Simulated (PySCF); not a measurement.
# vinyl bromide (C₂H₃Br): electronic excitations at several levels of theory, part 2 of 2

PySCF 2.14.0. Atoms count from 0.

### Step 6. TDDFT and polarisability: PBE0/aug-cc-pVDZ

What the job is given:

```
{"job": {"kind": "uv", "xc": "PBE0", "basis": "aug-cc-pVDZ"}, "charge": 0, "multiplicity": 1}
C     -0.741312    -0.160982    -0.008411
C      0.505638     0.295783     0.023772
Br     2.021121    -0.809522    -0.091359
H     -0.971557    -1.224608    -0.103763
H     -1.573382     0.545047     0.061497
H      0.759370     1.354211     0.117825
```

With the program's defaults for keys left out, this is: TDDFT PBE0/aug-cc-pVDZ, vertical, gas phase, core orbitals frozen in the response.

The program printed:

```text
coarse grid: 25112 points
cycle   1  E = -2651.7160482724  dE = -8.171e-01  |g| = 2.228e-01  |ddm| = 5.541e+00
cycle   2  E = -2651.7079150001  dE =  8.133e-03  |g| = 2.871e-01  |ddm| = 1.040e+00
cycle   3  E = -2651.7289173343  dE = -2.100e-02  |g| = 5.775e-02  |ddm| = 5.138e-01
cycle   4  E = -2651.7298322764  dE = -9.149e-04  |g| = 1.480e-02  |ddm| = 1.191e-01
cycle   5  E = -2651.7298819024  dE = -4.963e-05  |g| = 5.617e-03  |ddm| = 4.012e-02
cycle   6  E = -2651.7298923151  dE = -1.041e-05  |g| = 8.661e-04  |ddm| = 1.239e-02
cycle   7  E = -2651.7298924768  dE = -1.618e-07  |g| = 1.642e-04  |ddm| = 2.257e-03
final grid: 51608 points
cycle   8  E = -2651.7298939719  dE = -7.793e-09  |g| = 1.672e-04  |ddm| = 3.908e-03
cycle   9  E = -2651.7298939647  dE =  7.276e-09  |g| = 2.356e-04  |ddm| = 7.962e-04
cycle  10  E = -2651.7298939793  dE = -1.466e-08  |g| = 4.137e-05  |ddm| = 4.296e-04
cycle  11  E = -2651.7298939798  dE = -4.643e-10  |g| = 4.689e-06  |ddm| = 7.673e-05
converged SCF energy = -2651.7298939798

Static polarisability (au): isotropic 47.612, principal 34.977 41.897 65.962

Singlet excitations
state   eV       nm        f      main configurations
  1   5.9057    209.9   0.00157   H->L+1 0.70, H->L+2 0.26
  2   6.2565    198.2   0.21068   H->L 0.93
  3   6.3917    194.0   0.00037   H-1->L 0.94
  4   6.4391    192.5   0.00119   H->L+2 0.68, H->L+1 0.25
  5   6.8046    182.2   0.00133   H-1->L+1 0.66, H-1->L+2 0.31
  6   7.0044    177.0   0.00007   H->L+3 0.93
  7   7.1876    172.5   0.03466   H->L+4 0.93
  8   7.4340    166.8   0.04992   H-1->L+2 0.61, H-1->L+1 0.29
  9   7.9993    155.0   0.02191   H-1->L+3 0.89
 10   8.1547    152.0   0.03980   H->L+5 0.74, H-1->L+4 0.14

Triplet excitations (Tamm-Dancoff, eV): 4.0669 5.4039 6.0770 6.2708
```

Run time: 7.7 s. Hardware: 1 thread, shared host.

Key values: HOMO -7.44 eV, LUMO -0.50 eV; lowest singlet 5.91 eV.

### Step 7. TDDFT and polarisability: PBE0/aug-cc-pVTZ

Same as in step 6 but for these lines:

```diff
@@ -1,2 +1,2 @@
-{"job": {"kind": "uv", "xc": "PBE0", "basis": "aug-cc-pVDZ"}, "charge": 0, "multiplicity": 1}
+{"job": {"kind": "uv", "xc": "PBE0", "basis": "aug-cc-pVTZ"}, "charge": 0, "multiplicity": 1}
 C     -0.741312    -0.160982    -0.008411
```

With the program's defaults for keys left out, this is: TDDFT PBE0/aug-cc-pVTZ, vertical, gas phase, core orbitals frozen in the response.

The program printed:

```text
coarse grid: 25112 points
cycle   1  E = -2651.8043844668  dE = -8.423e-01  |g| = 3.090e-01  |ddm| = 6.501e+00
cycle   2  E = -2651.7965581539  dE =  7.826e-03  |g| = 3.251e-01  |ddm| = 9.956e-01
cycle   3  E = -2651.8190671846  dE = -2.251e-02  |g| = 9.649e-02  |ddm| = 5.537e-01
cycle   4  E = -2651.8214777674  dE = -2.411e-03  |g| = 2.022e-02  |ddm| = 1.595e-01
cycle   5  E = -2651.8215653519  dE = -8.758e-05  |g| = 7.270e-03  |ddm| = 3.651e-02
cycle   6  E = -2651.8215812110  dE = -1.586e-05  |g| = 1.299e-03  |ddm| = 1.263e-02
cycle   7  E = -2651.8215815966  dE = -3.856e-07  |g| = 1.831e-04  |ddm| = 2.140e-03
final grid: 51608 points
cycle   8  E = -2651.8215659936  dE = -1.503e-08  |g| = 2.107e-04  |ddm| = 1.033e-02
cycle   9  E = -2651.8215659752  dE =  1.841e-08  |g| = 3.407e-04  |ddm| = 8.910e-04
cycle  10  E = -2651.8215660037  dE = -2.848e-08  |g| = 4.136e-05  |ddm| = 4.647e-04
cycle  11  E = -2651.8215660040  dE = -3.347e-10  |g| = 2.803e-06  |ddm| = 6.105e-05
converged SCF energy = -2651.8215660040

Static polarisability (au): isotropic 48.839, principal 36.268 43.203 67.046

Singlet excitations
state   eV       nm        f      main configurations
  1   5.8905    210.5   0.00131   H->L+1 0.51, H->L+2 0.44
  2   6.2282    199.1   0.20763   H->L 0.93
  3   6.3597    195.0   0.00054   H-1->L 0.95
  4   6.4110    193.4   0.00073   H->L+2 0.50, H->L+1 0.44
  5   6.7732    183.1   0.00118   H-1->L+2 0.50, H-1->L+1 0.46
  6   6.9623    178.1   0.00001   H->L+3 0.88
  7   7.1063    174.5   0.03441   H->L+4 0.88, H->L+3 0.08
  8   7.3811    168.0   0.04993   H-1->L+1 0.46, H-1->L+2 0.44
  9   7.8680    157.6   0.00873   H->L+5 0.87, H-1->L+3 0.08
 10   7.9478    156.0   0.03078   H-1->L+3 0.75, H-1->L+4 0.12

Triplet excitations (Tamm-Dancoff, eV): 4.0509 5.3885 6.0318 6.2340
```

Run time: 21 s. Hardware: 1 thread, shared host.

In short: HOMO -7.44 eV, LUMO -0.52 eV; lowest singlet 5.89 eV.

### Step 8. TDDFT and polarisability: PBE0/def2-TZVPD

Same as in step 7 but for these lines:

```diff
@@ -1,2 +1,2 @@
-{"job": {"kind": "uv", "xc": "PBE0", "basis": "aug-cc-pVTZ"}, "charge": 0, "multiplicity": 1}
+{"job": {"kind": "uv", "xc": "PBE0", "basis": "def2-TZVPD"}, "charge": 0, "multiplicity": 1}
 C     -0.741312    -0.160982    -0.008411
```

Level: TDDFT PBE0/def2-TZVPD, vertical, gas phase, core orbitals frozen in the response.

The program printed:

```text
coarse grid: 25112 points
cycle   1  E = -2651.7580317197  dE = -8.528e-01  |g| = 3.543e-01  |ddm| = 2.172e+00
cycle   2  E = -2651.7503004540  dE =  7.731e-03  |g| = 3.544e-01  |ddm| = 5.803e-01
cycle   3  E = -2651.7732495616  dE = -2.295e-02  |g| = 1.069e-01  |ddm| = 3.097e-01
cycle   4  E = -2651.7762555094  dE = -3.006e-03  |g| = 1.881e-02  |ddm| = 8.282e-02
cycle   5  E = -2651.7763189875  dE = -6.348e-05  |g| = 8.779e-03  |ddm| = 1.989e-02
cycle   6  E = -2651.7763417130  dE = -2.273e-05  |g| = 8.185e-04  |ddm| = 8.420e-03
cycle   7  E = -2651.7763418914  dE = -1.784e-07  |g| = 1.788e-04  |ddm| = 1.005e-03
final grid: 51608 points
cycle   8  E = -2651.7763467469  dE = -1.017e-08  |g| = 1.640e-04  |ddm| = 7.856e-03
cycle   9  E = -2651.7763467383  dE =  8.603e-09  |g| = 2.483e-04  |ddm| = 5.201e-04
cycle  10  E = -2651.7763467534  dE = -1.511e-08  |g| = 3.737e-05  |ddm| = 1.728e-04
cycle  11  E = -2651.7763467537  dE = -3.643e-10  |g| = 2.228e-06  |ddm| = 3.353e-05
converged SCF energy = -2651.7763467537

Static polarisability (au): isotropic 48.788, principal 36.223 43.235 66.905

Singlet excitations
state   eV       nm        f      main configurations
  1   5.8993    210.2   0.00121   H->L+1 0.96
  2   6.2892    197.1   0.21269   H->L 0.93
  3   6.3875    194.1   0.00066   H-1->L 0.99
  4   6.7631    183.3   0.00019   H->L+2 0.98
  5   6.7801    182.9   0.00132   H-1->L+1 0.97
  6   7.2703    170.5   0.00088   H->L+3 0.95
  7   7.5120    165.0   0.05215   H->L+4 0.91
  8   7.7362    160.3   0.05924   H-1->L+2 0.92
  9   7.8231    158.5   0.00886   H->L+5 0.95
 10   8.1807    151.6   0.00009   H-3->L 0.92

Triplet excitations (Tamm-Dancoff, eV): 4.0548 5.3941 6.0389 6.2594
```

Wall time 14 s (1 thread, shared host).

Key values: HOMO -7.44 eV, LUMO -0.48 eV; lowest singlet 5.90 eV.

### Step 9. Run by run: electronic excitations

Excitations and ground-state properties, with basis size and wall time:

```tsv
run	lowest singlet (eV)	brightest (eV)	f	gap (eV)	α (Å³)	μ (D)	functions	time
PBE0/6-31G*	6.08	9.03	0.243	7.32	5.26	1.55	66	3.7 s
PBE0/def2-SVP	6.28	8.90	0.218	7.16	5.39	1.33	75	4.2 s
PBE0/def2-TZVP	6.07	6.40	0.219	7.02	6.49	1.43	128	9.9 s
PBE0/aug-cc-pVDZ	5.91	6.26	0.211	6.94	7.06	1.46	109	7.7 s
PBE0/aug-cc-pVTZ	5.89	6.23	0.208	6.92	7.24	1.42	220	21 s
PBE0/def2-TZVPD	5.90	6.29	0.213	6.96	7.23	1.42	158	14 s
```

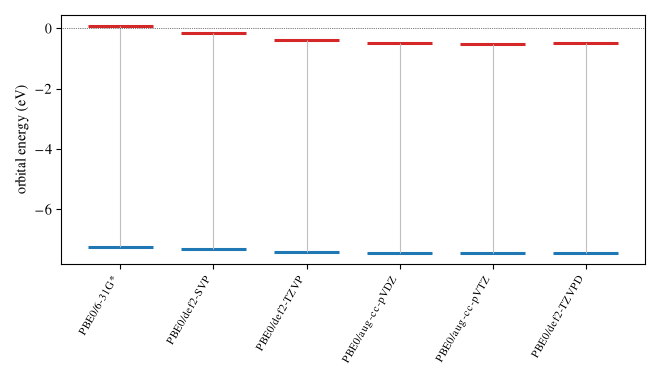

HOMO (blue) and LUMO (red) run by run.

Measured dipole: 1.42 D (gas; NIST CCCBDB Release 22 (SRD 101), experimental dipoles).

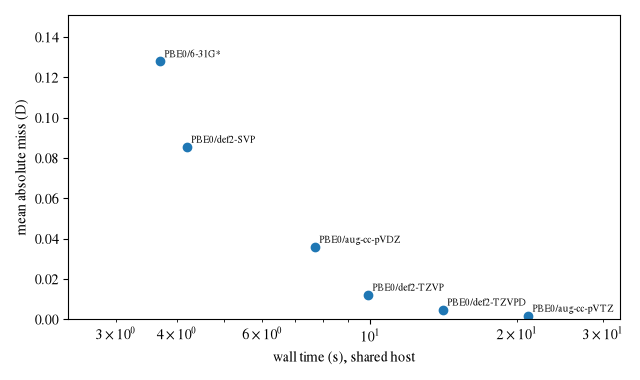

Cost against miss for the measured dipole.

Measured polarisability: 7.59 Å³ (gas; NIST CCCBDB Release 22 (SRD 101), experimental polarizabilities).

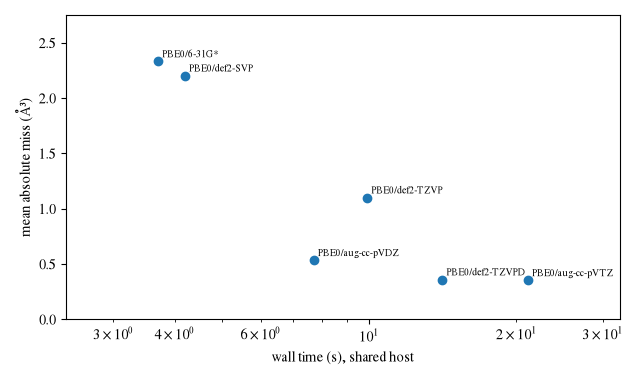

Cost against miss for the measured polarisability.

### Step 10. Summary of results

This closing draws on all 2 parts.

| quantity | value |
| --- | --- |
| point group | Cs |
| rotational constants (main isotopes) | 55.12, 4.15, 3.86 GHz |
| lowest singlet (PBE0/6-31G*) | 6.08 eV (204 nm), f = 0.000 |
| brightest single state of those computed | state 8, 9.03 eV, f = 0.243 |
| lowest triplet | 4.14 eV |
| range of the lowest singlet | 5.89 to 6.28 eV |

What this shows: Single values in the summary come from the first run of each kind that ended normally (PBE0/6-31G*), which need not be the best level. The first singlet state (HOMO→LUMO+1 0.99) lies at 6.08 eV and is dark; of the 10 states computed, the strongest absorption comes from state 8 at 9.03 eV (the last state computed is bright too, and its partners may lie past the list). The lowest triplet lies 1.94 eV below the lowest singlet (triplets in Tamm-Dancoff, singlets in full TDDFT). States above −ε(HOMO) lie where TDDFT describes them poorly and they hang on the basis; the brightest is among them. The basis of PBE0/6-31G* has no diffuse functions, so Rydberg states are missing and the high states are unreliable. The dipole moment, 1.55 D, compares with 1.42 D measured. The polarisability is 31 % below the measured 7.59 Å³. The lowest singlet runs from 5.89 eV (PBE0/aug-cc-pVTZ) to 6.28 eV (PBE0/def2-SVP), while the orbital gap spans 6.92 to 7.32 eV. The lowest state need not be the same one in every run. The runs solved for a few states only, so the brightest column depends on that window. For the measured dipole, PBE0/aug-cc-pVTZ misses least (0.00 D, 21 s) and PBE0/6-31G* most (0.13 D, 3.7 s). For the measured polarisability, PBE0/aug-cc-pVTZ misses least (0.35 Å³, 21 s) and PBE0/6-31G* most (2.33 Å³, 3.7 s). One molecule ranks no method: errors cancel, and vibration and temperature are missing from all runs.
